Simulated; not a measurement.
## Single-point calculation, with input and output: MgO

MgO (Fm-3m, 16 atoms in the cell), computed with DFT PBE, scalar-relativistic, plane waves, PAW, no spin polarisation.

The structure derives from a Materials Project entry. It belongs to a series of runs on one base structure; here: the perfect crystal in a cell of 16 atoms. Figures and captions count atoms from 1; the log counts them from 0 in places.

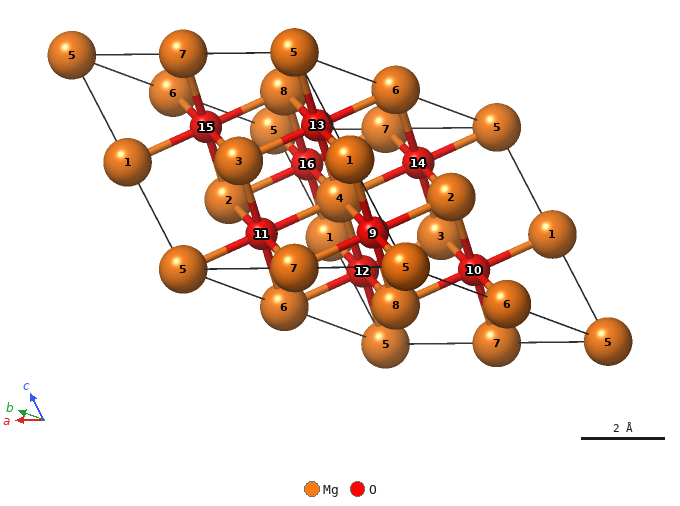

*The input geometry (ball-and-stick view of the cell of the calculation, seen at an oblique angle; atoms are numbered from 1 in the order of the input).*

Input:
```yaml
crystal:
  lattice:
    - [0.0, 4.2535896556, -4.2535896556]
    - [4.2535896556, 4.2535896556, 0.0]
    - [4.2535896556, 0.0, -4.2535896556]
  atoms:
    - { symbol: Mg, position: [0.0, 0.0, 0.5] }
    - { symbol: Mg, position: [0.0, 0.5, 0.5] }
    - { symbol: Mg, position: [0.5, 0.0, 0.5] }
    - { symbol: Mg, position: [0.5, 0.5, 0.5] }
    - { symbol: Mg, position: [0.0, 0.0, 1.0] }
    - { symbol: Mg, position: [0.0, 0.5, 1.0] }
    - { symbol: Mg, position: [0.5, 0.0, 1.0] }
    - { symbol: Mg, position: [0.5, 0.5, 1.0] }
    - { symbol: O, position: [0.25, 0.75, 0.25] }
    - { symbol: O, position: [0.25, 0.25, 0.25] }
    - { symbol: O, position: [0.75, 0.75, 0.25] }
    - { symbol: O, position: [0.75, 0.25, 0.25] }
    - { symbol: O, position: [0.25, 0.75, 0.75] }
    - { symbol: O, position: [0.25, 0.25, 0.75] }
    - { symbol: O, position: [0.75, 0.75, 0.75] }
    - { symbol: O, position: [0.75, 0.25, 0.75] }
basis:
  ecutwfc: 420
  xc_grid: 2
kpoints:
  mp_grid: { grid: [4, 4, 4], shift: [0.0, 0.0, 0.0] }
hamiltonian:
  xc: pbe
scf:
  occupations: { method: gaussian, width: 0.01 }
output:
  forces: true
  stress: true
  eigenvalues: true
```

Command:
```bash
dft run input.yaml --threads 4 --pin off --max-ram 10240MiB --backend cpu --events-out ev --progress --plain --runs-dir out
```

Output:
```
Engine: dft, x86_64-unknown-linux-gnu
Pseudopotentials: kind: paw
Pseudopotential: Mg, paw, valence charge 10, recommended cutoff 420 eV (normal), Mg.paw
Pseudopotential: O, paw, valence charge 6, recommended cutoff 420 eV (normal), O.paw
Functional definition: PBE
  parameter kappa = 0.804
  parameter beta = 0.06672455060314922
  exchange = pbe_x(kappa = kappa, mu = beta*pi^2/3)
  correlation = pbe_c(beta = beta)
Crystal: 16 atoms, lattice volume = 153.921 Å³
Basis set: ecut = 420 eV, 2975 PW (Γ), exchange–correlation on 90×90×90 points (8 copies of the dense FFT grid, shifted against one another)
Bands: 80, of which v1, the nominal top of the filled ones, is band 64 counted from 1 (63 counted from 0)
Symmetry: 384 space group operations
Space group: Fm-3m (ITA 225), of the structure as read, at distance tolerance 5.4e-5 Å
k-points: 8 of 64
Non-local potential: Mg, projectors of the file, l = 0: 3, l = 1: 2, l = 2: 1
Non-local potential: O, projectors of the file, l = 0: 2, l = 1: 2, l = 2: 1
PAW form: soft (Blöchl's): semilocal exchange-correlation on the pseudo side does not see the compensation charge
PAW one-centre angular grid: Mg, 110 points (default); XC on 64 Gauss nodes
PAW one-centre angular grid: O, 110 points (default); XC on 64 Gauss nodes
Initial density: superposition of atomic densities (neutral atoms: chi_scale 0, normalization atom), corrected by the library's trained network
Initial wavefunctions: pseudopotential atomic-orbital guess
Functional: x = pbe(κ = 0.804, μ = 0.2195149727645171), c = pbe(β = 0.06672455060314922)
SCF iter   1: F=—  HF=-19953.110430 eV  |F-HF|=—  |Δ(HF+E_count)|=         —  Δρ=5.38e-4  dr2=9.43e-5  ethr=1.77e-3  ⟨swp⟩=6.2  Hψ=2700  notcnv=0  defer=4
preconditioner: auto → Resta (q_TF=auto, 2.646 Å⁻¹)  ε∞=3.3  [insulator: Δε(μ)=4.463 eV  Ē_g=15.625 eV  σ=0.010 eV  W_gap=1.00  n_scr=58 (ndim 8)  ℏωp=23.9 eV  f_vac=0.000  D(μ)=0.00/eV (n_scr^D=0)  ε∞_Penn≈3.3]
SCF iter   2: F=—  HF=-19953.110411 eV  |F-HF|=—  |Δ(HF+E_count)|=   1.87e-5  Δρ=2.76e-4  dr2=2.30e-5  ethr=7.37e-8  ⟨swp⟩=3.0  Hψ=1488  notcnv=0  defer=63
SCF iter   3: F=—  HF=-19953.110677 eV  |F-HF|=—  |Δ(HF+E_count)|=   2.66e-4  Δρ=1.32e-4  dr2=5.08e-6  ethr=1.79e-8  ⟨swp⟩=2.0  Hψ=813  notcnv=0  defer=26
automatic band count: iteration 3 solves 74 bands in place of 80: the levels show a gap, and the empty bands left out lie too high to hold charge; the band table lists the bands solved (type scf.n_extra_bands for more)
SCF iter   4: F=—  HF=-19953.110758 eV  |F-HF|=—  |Δ(HF+E_count)|=   8.07e-5  Δρ=1.75e-5  dr2=3.15e-7  ethr=3.97e-9  ⟨swp⟩=3.0  Hψ=1071  notcnv=0  defer=26
iter 5 did not close the SCF: its close was put off for the readings that it lacked (scf_convergence_deferred on its scf_iter line)
SCF iter   5: F=-19953.110758 eV  HF=-19953.110758 eV  |F-HF|=8.25e-8  |Δ(HF+E_count)|=   4.53e-9  Δρ=4.74e-6  dr2=1.35e-8  ethr=2.46e-10  ⟨swp⟩=2.0  Hψ=760  notcnv=0  defer=26
SCF iter   6: F=-19953.110758 eV  HF=-19953.110758 eV  |F-HF|=9.60e-10  |Δ(HF+E_count)|=   8.52e-8  Δρ=1.20e-6  dr2=1.79e-9  ethr=1.06e-11  ⟨swp⟩=5.5  Hψ=2133  notcnv=0
SCF 1 converged in 6 iterations: F = -19953.110758 eV  dr2 = 1.79e-9
  greatest PAW one-centre occupation: 1.000 electrons in one spin orbital (limit 2), on the Mg atom at site 7 (counted from 0), in its partial waves of l = 0
SCF converged after 6 iterations
Free energy (F): -19953.110758 eV
Harris-Foulkes:  -19953.110758 eV  (|F-HF|=9.60e-10)
Internal energy: -19953.110758 eV  (E = F + TS)
E sigma→0 (E₀):  -19953.110758 eV
Fermi energy:    10.006625 eV
--- Per-component energies (eV) ---
  E_band       = -2389.025523
  E_kinetic    = 2040.078731
  E_local      = -12967.202177  (includes V_loc(G=0)·N_el)
  E_nonlocal   = 1142.031673
  E_hartree    = 4487.534104
  E_xc         = -840.197214
  E_vxc        = -1076.549724  (∫ρ·V_xc dr)
  E_paw        = -3601.146469  (= ΣΔE_a)
  E_vpaw       = -502.473966  (= ΣTr[D̂ρ^β])
  E_aug_tail   = 0.019770  (compensation charges beyond the density's cutoff)
  E_ewald      = -10214.229177
  E_smearing   = -0.000000  (= −TS)
  E_closure    = -0.000000  (closes the sum)
  Σ components = -19953.110758   (vs F -19953.110758, Δ=0.00e0)
--- Forces (eV/Å), atoms counted from 1 ---
  atom   1  Mg     0.00000000    -0.00000000    -0.00000000
  atom   2  Mg     0.00000000    -0.00000000     0.00000000
  atom   3  Mg     0.00000000    -0.00000000    -0.00000000
  atom   4  Mg     0.00000000    -0.00000000     0.00000000
  atom   5  Mg     0.00000000    -0.00000000     0.00000000
  atom   6  Mg     0.00000000    -0.00000000    -0.00000000
  atom   7  Mg     0.00000000    -0.00000000    -0.00000000
  atom   8  Mg     0.00000000    -0.00000000    -0.00000000
  atom   9  O     -0.00000000    -0.00000000    -0.00000000
  atom  10  O      0.00000000    -0.00000000    -0.00000000
  atom  11  O     -0.00000000     0.00000000    -0.00000000
  atom  12  O      0.00000000     0.00000000    -0.00000000
  atom  13  O     -0.00000000    -0.00000000    -0.00000000
  atom  14  O      0.00000000     0.00000000     0.00000000
  atom  15  O      0.00000000     0.00000000    -0.00000000
  atom  16  O     -0.00000000    -0.00000000     0.00000000
  max |Σ_I F_I| component: 2.05e-26 eV/Å
--- Stress (GPa, compression-positive) ---
        0.024740       0.000000      -0.000000
       -0.000000       0.024740      -0.000000
        0.000000       0.000000       0.024740
  P = ⅓ Tr σ = 0.0247 GPa (0.247 kbar)
--- Band table (eV; the first three rows and the last of 8) ---
  k-point 0: bands = ["-64.6263", "-64.6188", "-64.6188", "-64.6188", "-64.6188", "-64.6164", "-64.6164", "-64.6164", "-31.4271", "-31.4271", "-31.4271", "-31.4271", "-31.4158", "-31.4158", "-31.4158", "-31.3765", "-31.3765", "-31.3765", "-31.3765", "-31.3765", "-31.3765", "-31.3586", "-31.3586", "-31.3586", "-31.3586", "-31.3586", "-31.3586", "-31.3586", "-31.3586", "-31.3508", "-31.3508", "-31.3508", "-9.3303", "-8.0880", "-8.0880", "-8.0880", "-8.0880", "-7.8760", "-7.8760", "-7.8760", "3.2963", "3.2963", "3.2963", "3.2963", "3.8413", "3.8413", "3.8413", "6.4755", "6.4755", "6.4755", "6.4755", "6.4755", "6.4755", "7.1567", "7.1567", "7.1567", "7.1567", "7.1567", "7.1567", "7.1567", "7.1567", "7.7756", "7.7756", "7.7756", "12.2376", "15.5078", "15.5078", "15.5078", "15.5078", "16.8827", "16.8827", "16.8827", "17.4516", "17.4516"]
  k-point 1: bands = ["-64.6252", "-64.6199", "-64.6185", "-64.6185", "-64.6185", "-64.6167", "-64.6167", "-64.6167", "-31.4218", "-31.4218", "-31.4218", "-31.4161", "-31.4115", "-31.4115", "-31.4115", "-31.3798", "-31.3798", "-31.3798", "-31.3739", "-31.3739", "-31.3739", "-31.3650", "-31.3650", "-31.3650", "-31.3621", "-31.3612", "-31.3612", "-31.3612", "-31.3575", "-31.3575", "-31.3519", "-31.3519", "-9.1707", "-8.2972", "-8.0614", "-8.0614", "-8.0614", "-7.9116", "-7.9116", "-7.9116", "3.5575", "3.5575", "3.5575", "3.8228", "4.0357", "4.0357", "4.0357", "6.1155", "6.1155", "6.1155", "6.5676", "6.5676", "6.5676", "6.6775", "6.6775", "6.6775", "6.8338", "7.0475", "7.0475", "7.0475", "7.2410", "7.2410", "7.6775", "7.6775", "13.1537", "15.3830", "16.1750", "16.1750", "16.1750", "17.3006", "17.3006", "17.3006", "17.9441", "17.9441"]
  k-point 2: bands = ["-64.6226", "-64.6226", "-64.6176", "-64.6176", "-64.6176", "-64.6176", "-64.6176", "-64.6176", "-31.4112", "-31.4112", "-31.4112", "-31.4112", "-31.4112", "-31.4112", "-31.3892", "-31.3892", "-31.3778", "-31.3778", "-31.3778", "-31.3778", "-31.3778", "-31.3778", "-31.3675", "-31.3675", "-31.3675", "-31.3675", "-31.3675", "-31.3675", "-31.3547", "-31.3547", "-31.3547", "-31.3547", "-8.7582", "-8.7582", "-7.9910", "-7.9910", "-7.9910", "-7.9910", "-7.9910", "-7.9910", "4.0831", "4.0831", "4.0831", "4.0831", "4.0831", "4.0831", "5.1777", "5.1777", "5.9341", "5.9341", "5.9341", "5.9341", "5.9341", "5.9341", "6.7990", "6.7990", "6.7990", "6.7990", "6.7990", "6.7990", "7.4528", "7.4528", "7.4528", "7.4528", "14.6127", "14.6127", "17.2853", "17.2853", "17.2853", "17.2853", "17.2853", "17.2853", "19.1060", "19.1060"]
  k-point 7: bands = ["-64.6206", "-64.6206", "-64.6206", "-64.6206", "-64.6171", "-64.6171", "-64.6171", "-64.6171", "-31.4031", "-31.4031", "-31.4031", "-31.4031", "-31.3946", "-31.3946", "-31.3946", "-31.3946", "-31.3913", "-31.3913", "-31.3913", "-31.3913", "-31.3683", "-31.3683", "-31.3683", "-31.3683", "-31.3682", "-31.3682", "-31.3682", "-31.3682", "-31.3588", "-31.3588", "-31.3588", "-31.3588", "-8.4708", "-8.4708", "-8.4708", "-8.4708", "-7.9070", "-7.9070", "-7.9070", "-7.9070", "4.5018", "4.5018", "4.5018", "4.5018", "4.8364", "4.8364", "4.8364", "4.8364", "5.1829", "5.1829", "5.1829", "5.1829", "6.6387", "6.6387", "6.6387", "6.6387", "6.6706", "6.6706", "6.6706", "6.6706", "7.1887", "7.1887", "7.1887", "7.1887", "15.9891", "15.9891", "15.9891", "15.9891", "18.3009", "18.3009", "18.3009", "18.3009", "19.1546", "19.1546"]
```

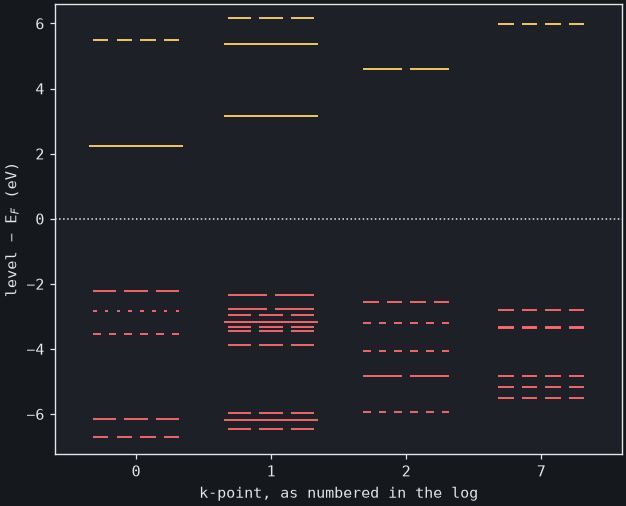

*Kohn–Sham levels near the Fermi level (dotted) at the few k-points that the log prints; levels within 0.02 eV of each other stand side by side.*

Among these points the highest filled and lowest empty levels are 4.46 eV apart, which is the gap on the mesh.

Key numbers:

| quantity | value |
| --- | --- |
| outcome | converged |
| space group (tolerance 0.01 Å) | Fm-3m (225) |
| electrons treated | 128 |
| free energy | −19953.1108 eV |
| Fermi energy | 10.007 eV |
| gap on the k-point mesh | 4.46 eV |
| pressure | 0.02 GPa |
| largest force (length of the vector) | under 0.001 eV/Å |
| hardware | 4 threads of Intel Xeon @ 2.70GHz, 189 GiB of memory available, shared host |
| wall time | 1.5 s (CPU time 4.8 s) |
| peak memory | 0.61 GiB |
